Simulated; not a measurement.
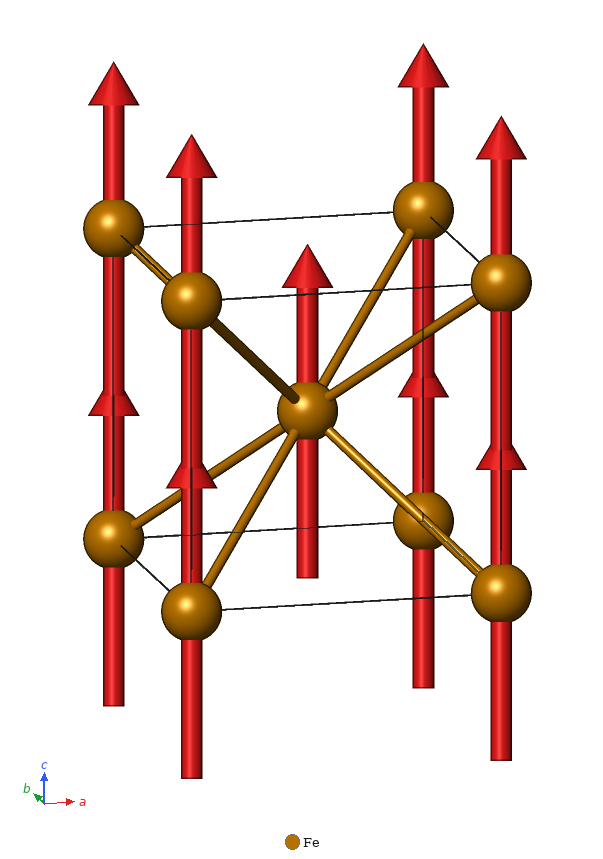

An orthographic ball-and-stick view of the structure, slightly off an axis. The simulation cell is drawn as a box. Arrows are the site magnetic moments above 0.25 μB; longer means larger, and red and blue are up and down (without spin-orbit coupling the axis itself is arbitrary).

This is the state reached for Fe. Results below were computed with DFT, HSE06, plane waves (420 eV) with PAW, scalar-relativistic; the settings were a 6×6×6 sampling of the Brillouin zone, Fermi-Dirac smearing of 0.1 eV, collinear spins.

> How are the moments ordered?

Ferromagnetic (within this cell). Site moments: 2 Fe +2.9 μB. The net spin moment of the whole cell is 5.4 μB, including what lies between the atoms and on sites without an arrow.

Provenance: a measured structure from the Crystallography Open Database. Earlier steps of the study may have refined or changed the cell and positions. A calculation with the program used it as input.

The run behind this (2 atoms in its input) took 8.1 s of wall time on 4 threads (processor not recorded). The program was a development build.
